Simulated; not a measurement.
# How the atoms sit in Cs₂SnI₆

Cs₂SnI₆ (space group Fm3̄m, No. 225), with a = 11.235 Å. This is the relaxed structure, by PBEsol with D3(BJ) dispersion.

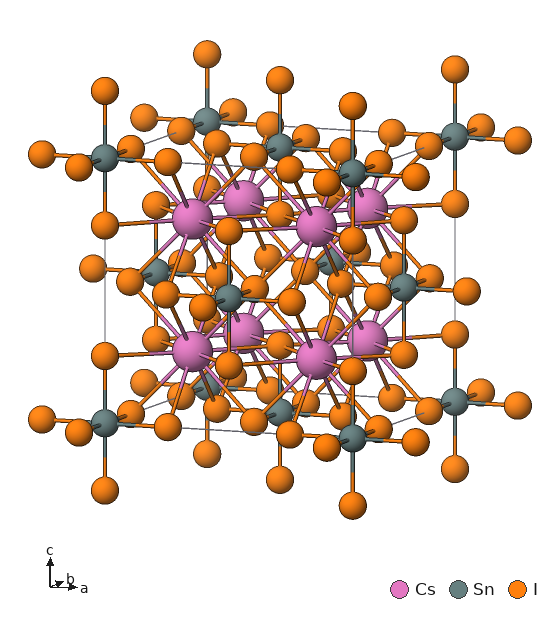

Atoms beyond the cell are drawn where they complete the neighbours of those inside.

## Questions

1. By how many I atoms is Cs surrounded, and in which shape?
2. By how many I atoms is Sn surrounded, and in which shape?
3. And seen from I: to which atoms is it bound?

## Answers

1. Twelve I, at the corners of a cuboctahedron, 3.97 Å away.
2. Six I, at the corners of a regular octahedron, 2.85 Å away.
3. To four Cs and one Sn.

The run (cell relaxation, PBEsol+D3(BJ), Cs2SnI6, 9 atoms, k-mesh 6×6×6, cutoff 420 eV) took 24 s on 8 threads of Arm Neoverse V2, shared host.
